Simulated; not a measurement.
# Single-point calculation of ZnO2

- system: ZnO2 (P1, 12 atoms in the cell)
- method: DFT LDA, scalar-relativistic, plane waves, PAW, PAW set soft_1, no spin polarisation

The structure derives from a Materials Project entry. Figures and captions count atoms from 1; the log counts them from 0 in places.

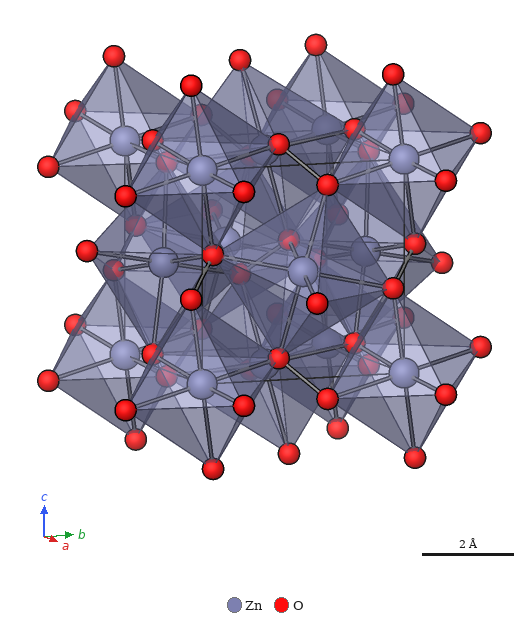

**Figure 1.** The structure as given in the input (polyhedral view of the cell of the calculation, seen slightly off an axis; polyhedra are completed across the faces of the cell).

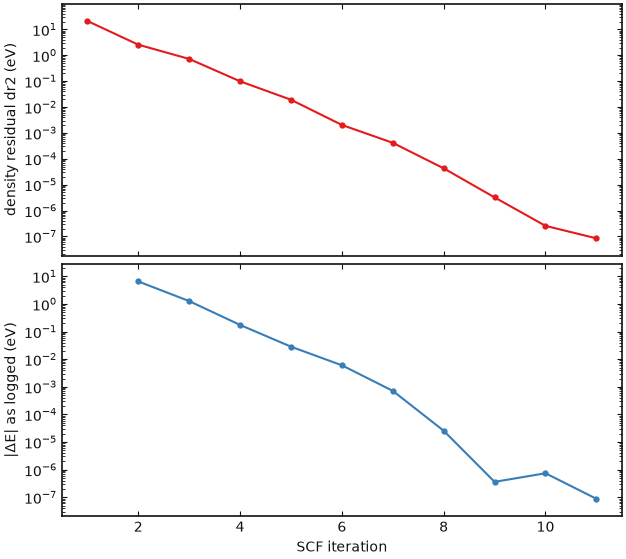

**Figure 2.** Convergence of the self-consistent field: density residual dr2 and size of the energy change against the SCF iteration. The residual falls at every step.

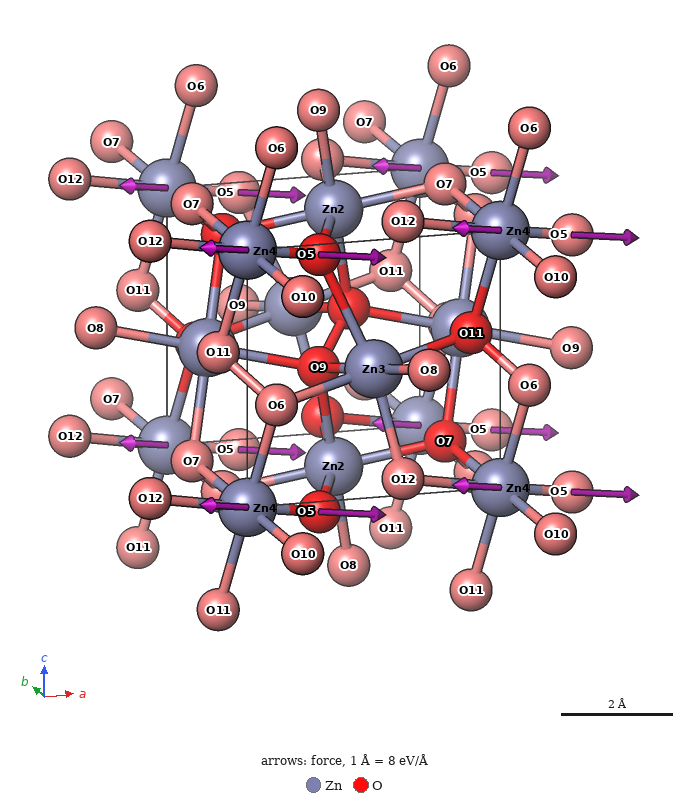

**Figure 3.** Forces on the atoms as pink arrows (ball-and-stick view of the cell of the calculation, seen slightly off an axis; neighbours outside the cell are drawn fainter; atoms are numbered from 1 in the order of the input); the smallest are left out. The largest act on O5 (11.04 eV/Å); Zn4 (8.45 eV/Å). The geometry is not a stationary point of this energy.

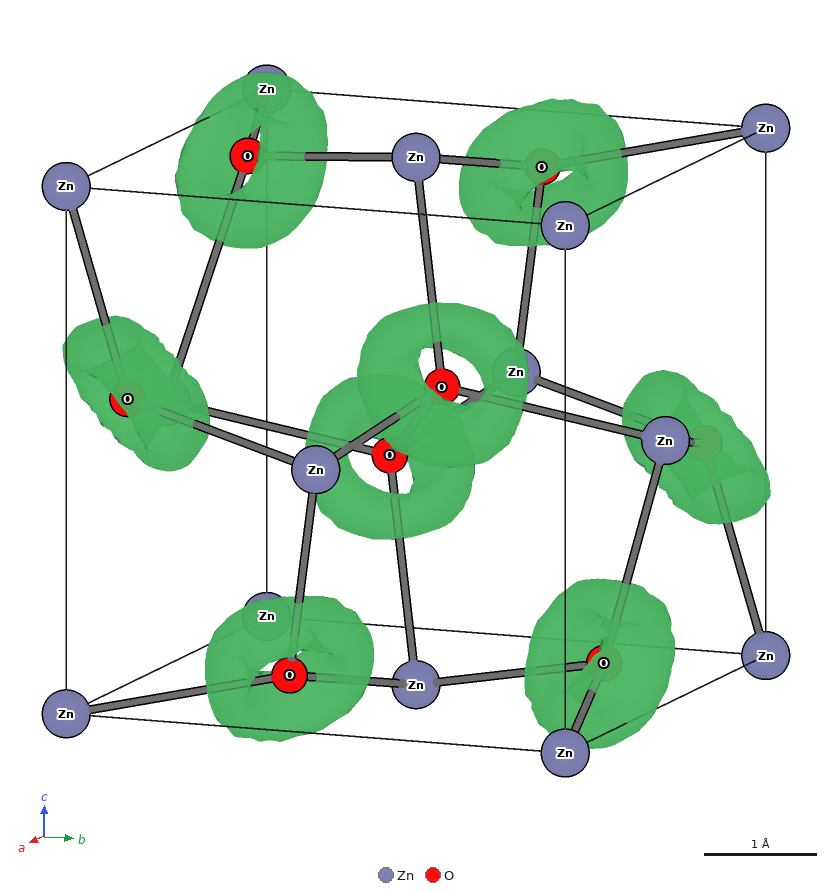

**Figure 4.** Isosurface of the ELF at 0.8 (green), seen slightly off an axis. Core shells and regions of very low density are left out. Sticks mark near contacts. The outline is the cell set on symmetry axes. Values along the shortest contacts: O–O (1.46 Å): the ELF peaks at about 0.70 between the atoms. Zn–O (1.59 Å): the ELF is about 0.35 at the midpoint. The fields are those of the smooth PAW valence density.

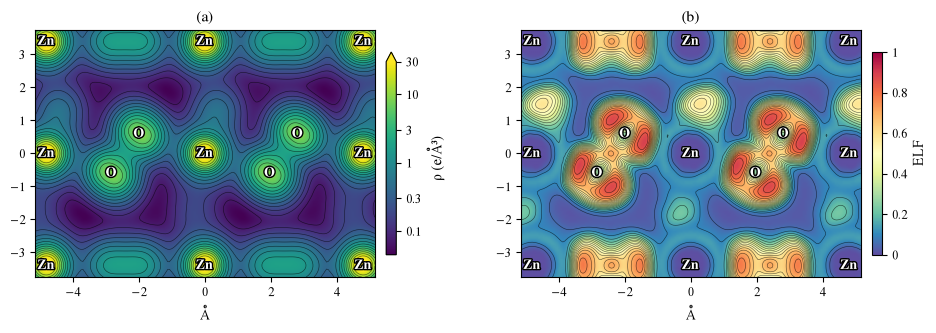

**Figure 5.** (a) valence charge density (pseudo); (b) electron localisation function on the (101) plane of the conventional cell. Atoms in the plane: Zn and O. O–O (1.46 Å): ρ is about 1.9 e/Å³ halfway; the ELF peaks at about 0.70 between the atoms. Away from the nuclei the density in this plane falls to 0.05 e/Å³ at its lowest.

The input and output of the run follow.

**Input file**
```yaml
crystal:
  lattice:
    - [4.8031443982, 0.0, 0.0]
    - [0.0, 4.8031443982, 0.0]
    - [0.0, 0.0, 4.8031443982]
  atoms:
    - { symbol: Zn, position: [0.0, 0.5, 0.5] }
    - { symbol: Zn, position: [0.5, 0.5, 0.0] }
    - { symbol: Zn, position: [0.5, 0.0, 0.5] }
    - { symbol: Zn, position: [0.0, 0.0, 0.0] }
    - { symbol: O, position: [0.3124825301, 0.0875829353, 0.9374006983] }
    - { symbol: O, position: [0.0875829353, 0.9124170647, 0.4124170647] }
    - { symbol: O, position: [0.9124170647, 0.4124170647, 0.0875829353] }
    - { symbol: O, position: [0.5875829353, 0.5875829353, 0.5875829353] }
    - { symbol: O, position: [0.4124170647, 0.4124170647, 0.4124170647] }
    - { symbol: O, position: [0.0875829353, 0.5875829353, 0.9124170647] }
    - { symbol: O, position: [0.9124170647, 0.0875829353, 0.5875829353] }
    - { symbol: O, position: [0.5875829353, 0.9124170647, 0.0875829353] }
basis:
  ecutwfc: 420
kpoints:
  mp_grid: { grid: [6, 6, 6] }
hamiltonian:
  xc: lda
  pseudopotentials: { kind: paw, paw: { folder: soft_1 } }
scf:
  occupations: { method: gaussian, width: 0.05 }
output:
  forces: true
  stress: true
  eigenvalues: true
  write_density: true
  write_potential: true
  elf: true
  volumetric_format: npy
```

Launch command:
```bash
dft run input.yaml --threads 4 --pin off --max-ram 8192MiB --backend cpu --events-out ev --progress --plain --runs-dir out
```

**The program's output**
```
Warning: [file] the record states the generating functional pbe (its physics header spells it `PBE`), which answers neither for hamiltonian.xc's functional nor for the lda family's — results may be inconsistent (PPs are generated against a specific XC)
Warning: [file] the record states the generating functional pbe (its physics header spells it `PBE`), which answers neither for hamiltonian.xc's functional nor for the lda family's — results may be inconsistent (PPs are generated against a specific XC)
Engine: dft, aarch64-unknown-linux-gnu
Pseudopotentials: kind: paw
Pseudopotential: Zn, paw, valence charge 12, recommended cutoff 420 eV (normal), [file]
Pseudopotential: O, paw, valence charge 6, recommended cutoff 420 eV (normal), [file]
Functional definition: SPW92
  exchange = slater_x
  correlation = pw_c
Crystal: 12 atoms, lattice volume = 110.809 Å³
Basis set: ecut = 420 eV, 2109 PW (Γ)
Bands: 60, of which v1, the nominal top of the filled ones, is band 48 counted from 1 (47 counted from 0)
Symmetry: 1 space group operations
Space group: P1 (ITA 1), of the structure as read, at distance tolerance 4.8e-5 Å
k-points: 112 of 216 (time reversal used)
Non-local potential: Zn, projectors of the file, l = 0: 2, l = 1: 2, l = 2: 3, l = 3: 1
Non-local potential: O, projectors of the file, l = 0: 2, l = 1: 2, l = 2: 1
PAW form: soft (Blöchl's): semilocal exchange-correlation on the pseudo side does not see the compensation charge
PAW frozen core: Zn, regenerated for the run's functional, and the local potential with it (the file was generated under x = pbe(κ = 0.804, μ = 0.2195149727645171), c = pbe(β = 0.06672455060314922))
PAW frozen core: O, regenerated for the run's functional, and the local potential with it (the file was generated under x = pbe(κ = 0.804, μ = 0.2195149727645171), c = pbe(β = 0.06672455060314922))
PAW one-centre angular grid: Zn, 590 points (default); XC on 64 Gauss nodes
PAW one-centre angular grid: O, 110 points (default); XC on 64 Gauss nodes
Initial density: superposition of atomic densities (chi_scale 0.1, normalization cell, long waves kept (reshape's long-wave potential 0.04 eV rms))
Initial wavefunctions: pseudopotential atomic-orbital guess
Functional: x = slater, c = lda
SCF iter   1: F=—  HF=-17422.278642 eV  |F-HF|=—  |Δ(HF+E_count)|=         —  Δρ=1.80e-1  dr2=2.12e1  ethr=3.10e-3  ⟨swp⟩=6.2  Hψ=28709  notcnv=0  defer=111
preconditioner: auto → Resta (q_TF=auto, 2.664 Å⁻¹)  ε∞=6.2  [insulator: Δε(μ)=1.074 eV  Ē_g=15.140 eV  σ=0.050 eV  W_gap=1.00  n_scr=32 (ndim 8)  ℏωp=34.6 eV  f_vac=0.000  D(μ)=0.00/eV (n_scr^D=0)  ε∞_Penn≈6.2]
SCF iter   2: F=—  HF=-17415.751685 eV  |F-HF|=—  |Δ(HF+E_count)|=    6.53e0  Δρ=6.20e-2  dr2=2.57e0  ethr=3.10e-3  ⟨swp⟩=3.9  Hψ=17170  notcnv=0  defer=693
SCF iter   3: F=—  HF=-17414.479679 eV  |F-HF|=—  |Δ(HF+E_count)|=    1.27e0  Δρ=2.97e-2  dr2=7.23e-1  ethr=2.68e-3  ⟨swp⟩=2.0  Hψ=12614  notcnv=0  defer=744
SCF iter   4: F=—  HF=-17414.305380 eV  |F-HF|=—  |Δ(HF+E_count)|=   1.74e-1  Δρ=1.40e-2  dr2=9.89e-2  ethr=7.54e-4  ⟨swp⟩=3.0  Hψ=11415  notcnv=0  defer=744
SCF iter   5: F=—  HF=-17414.333752 eV  |F-HF|=—  |Δ(HF+E_count)|=   2.84e-2  Δρ=5.94e-3  dr2=1.91e-2  ethr=1.03e-4  ⟨swp⟩=2.3  Hψ=12668  notcnv=0  defer=761
SCF iter   6: F=—  HF=-17414.327736 eV  |F-HF|=—  |Δ(HF+E_count)|=   6.02e-3  Δρ=1.90e-3  dr2=2.03e-3  ethr=1.99e-5  ⟨swp⟩=2.0  Hψ=10891  notcnv=0  defer=761
SCF iter   7: F=—  HF=-17414.327022 eV  |F-HF|=—  |Δ(HF+E_count)|=   7.14e-4  Δρ=7.35e-4  dr2=4.13e-4  ethr=2.12e-6  ⟨swp⟩=2.0  Hψ=10320  notcnv=0  defer=761
SCF iter   8: F=—  HF=-17414.326996 eV  |F-HF|=—  |Δ(HF+E_count)|=   2.57e-5  Δρ=1.71e-4  dr2=4.27e-5  ethr=4.31e-7  ⟨swp⟩=2.0  Hψ=10218  notcnv=0  defer=761
SCF iter   9: F=—  HF=-17414.326997 eV  |F-HF|=—  |Δ(HF+E_count)|=   3.62e-7  Δρ=4.48e-5  dr2=3.21e-6  ethr=4.45e-8  ⟨swp⟩=2.0  Hψ=10210  notcnv=0  defer=761
SCF iter  10: F=—  HF=-17414.326996 eV  |F-HF|=—  |Δ(HF+E_count)|=   7.42e-7  Δρ=1.96e-5  dr2=2.55e-7  ethr=3.35e-9  ⟨swp⟩=2.1  Hψ=10576  notcnv=0  defer=761
SCF iter  11: F=-17414.326996 eV  HF=-17414.326996 eV  |F-HF|=1.35e-7  |Δ(HF+E_count)|=   8.82e-8  Δρ=1.11e-5  dr2=8.39e-8  ethr=1.04e-10  ⟨swp⟩=18.0  Hψ=58897  notcnv=0
SCF 1 converged in 11 iterations: F = -17414.326996 eV  dr2 = 8.39e-8
  greatest PAW one-centre occupation: 0.995 electrons in one spin orbital (limit 2), on the Zn atom at site 0 (counted from 0), in its partial waves of l = 2
SCF converged after 11 iterations
Free energy (F): -17414.326996 eV
Harris-Foulkes:  -17414.326996 eV  (|F-HF|=1.35e-7)
Internal energy: -17414.326986 eV  (E = F + TS)
E sigma→0 (E₀):  -17414.326991 eV
Entropy (-TS):   -0.000010 eV (-0.001 meV/atom)
Fermi energy:    9.452519 eV
--- Per-component energies (eV) ---
  E_band       = 170.476228
  E_kinetic    = 1925.332174
  E_local      = -9309.440899  (includes V_loc(G=0)·N_el)
  E_nonlocal   = 3748.538019
  E_hartree    = 3391.303236
  E_xc         = -869.222544
  E_vxc        = -924.240877  (∫ρ·V_xc dr)
  E_paw        = -8519.175312  (= ΣΔE_a)
  E_vpaw       = -2052.333248  (= ΣTr[D̂ρ^β])
  E_aug_tail   = 0.005076  (compensation charges beyond the density's cutoff)
  E_ewald      = -7788.670682
  E_core_change = 7.003946  (= ΣΔE_core)
  E_smearing   = -0.000010  (= −TS)
  E_closure    = 0.000000  (closes the sum)
  Σ components = -17414.326996   (vs F -17414.326996, Δ=0.00e0)
--- Forces (eV/Å), atoms counted from 1 ---
  atom   1  Zn     0.05780905     0.02836953     0.02572988
  atom   2  Zn    -0.16784721    -0.03621025     0.05196567
  atom   3  Zn    -0.17278800     0.00114893    -0.00744315
  atom   4  Zn    -8.04935839    -2.08267829     1.50361916
  atom   5  O     10.79079568     1.62784840    -1.69922644
  atom   6  O     -0.46621343     0.00535637     0.62425622
  atom   7  O     -0.55941922     0.21765676     0.00634073
  atom   8  O     -0.10288339    -0.01244452     0.17382454
  atom   9  O      0.11648109    -0.11683173     0.05584833
  atom  10  O     -0.29390605    -0.18159434    -0.01881144
  atom  11  O     -0.23150832    -0.07398462    -0.27645849
  atom  12  O     -0.92115546     0.62336821    -0.43964625
  max |Σ_I F_I| component: 6.35e-6 eV/Å
--- Stress (GPa, compression-positive) ---
       12.092727       5.773495      -4.186942
        5.773495       2.100782      -1.041949
       -4.186940      -1.041949       0.882724
  P = ⅓ Tr σ = 5.0254 GPa (50.254 kbar)
--- Band table (eV; the first three rows and the last of 112) ---
  k-point 0: bands = ["-13.6725", "-12.9892", "-12.8707", "-11.0166", "-7.8573", "-6.7984", "-6.7043", "-6.3345", "0.6180", "0.9152", "0.9226", "1.1384", "1.7792", "2.0419", "2.2605", "2.3360", "2.5755", "2.7407", "2.8685", "2.8968", "3.0640", "3.1407", "3.3613", "3.3780", "3.4743", "3.5319", "3.6168", "3.6595", "3.7639", "3.7857", "3.8201", "3.8383", "3.8650", "3.9252", "3.9949", "4.0337", "4.1871", "4.6178", "4.7828", "5.2284", "5.8079", "6.0008", "6.1244", "8.4171", "8.8694", "9.0363", "9.1827", "9.3595", "9.8079", "12.2315", "12.5706", "12.6082", "12.7611", "15.7331", "16.2405", "17.2608", "18.8294", "19.2209", "19.6606", "20.1249"]
  k-point 1: bands = ["-13.6240", "-12.9809", "-12.9065", "-11.0286", "-7.8556", "-6.8051", "-6.7026", "-6.3816", "0.6051", "0.8678", "0.9204", "1.0485", "1.6740", "1.9323", "2.2261", "2.3445", "2.4864", "2.7277", "2.8474", "2.8951", "2.9450", "3.1520", "3.2157", "3.3437", "3.5037", "3.5370", "3.6333", "3.6843", "3.7634", "3.7776", "3.8514", "3.8623", "3.9251", "3.9628", "4.1479", "4.2573", "4.4791", "4.5965", "4.8883", "5.4186", "5.9898", "6.1433", "6.2421", "8.3104", "8.7073", "8.9103", "9.0039", "9.3311", "9.7963", "11.8935", "12.5834", "12.6318", "13.2152", "15.6377", "16.1718", "17.1287", "18.7174", "19.1846", "19.4615", "19.6856"]
  k-point 2: bands = ["-13.5024", "-13.0038", "-12.9633", "-11.0520", "-7.8520", "-6.8180", "-6.6849", "-6.4888", "0.5778", "0.7369", "0.8256", "0.9370", "1.5597", "1.8311", "2.1036", "2.2807", "2.4502", "2.6166", "2.7412", "2.8769", "2.9935", "3.1813", "3.2487", "3.3074", "3.3425", "3.5833", "3.6573", "3.6913", "3.7380", "3.7885", "3.8577", "3.9044", "3.9958", "4.0686", "4.2137", "4.4594", "4.7335", "4.8794", "5.3936", "5.6729", "6.1208", "6.6934", "6.8937", "7.8604", "8.1945", "8.3446", "8.9515", "9.2780", "9.7698", "11.7630", "12.4533", "12.5852", "13.9230", "15.3196", "15.9812", "16.8960", "18.4060", "19.0282", "19.2704", "19.4111"]
  k-point 111: bands = ["-13.1333", "-13.1051", "-12.9533", "-10.9461", "-8.2488", "-6.9957", "-6.9752", "-6.8196", "0.4834", "0.8204", "0.9211", "1.1874", "1.4931", "1.6727", "1.7683", "1.8506", "1.8883", "1.9136", "2.3116", "2.4614", "3.3956", "3.4849", "3.5404", "3.6199", "3.7163", "3.7484", "3.7740", "3.8050", "3.8391", "3.8659", "3.8688", "3.9173", "4.7806", "4.9023", "5.0856", "5.1165", "6.1412", "6.3786", "6.4486", "6.4987", "6.6930", "6.7402", "6.7762", "6.8409", "6.8843", "6.9661", "7.2037", "7.3762", "10.2186", "12.8071", "12.8464", "13.0302", "14.9539", "15.6063", "15.9611", "16.0404", "16.2989", "16.7190", "16.7933", "17.6494"]
```

**Results in brief**

```tsv
quantity	value
outcome	converged
space group (tolerance 0.01 Å)	P1 (1)
electrons treated	96
free energy	−17414.3270 eV
Fermi energy	9.453 eV
gap on the k-point mesh	0.20 eV
pressure	5.03 GPa
largest force (length of the vector)	11.044 eV/Å
hardware	4 threads of Arm Neoverse V2, 24 GiB of memory available, shared host
wall time	33 s (CPU time 2.1 min)
peak memory	0.78 GiB
```

The program warns: the PAW datasets were made with another functional.
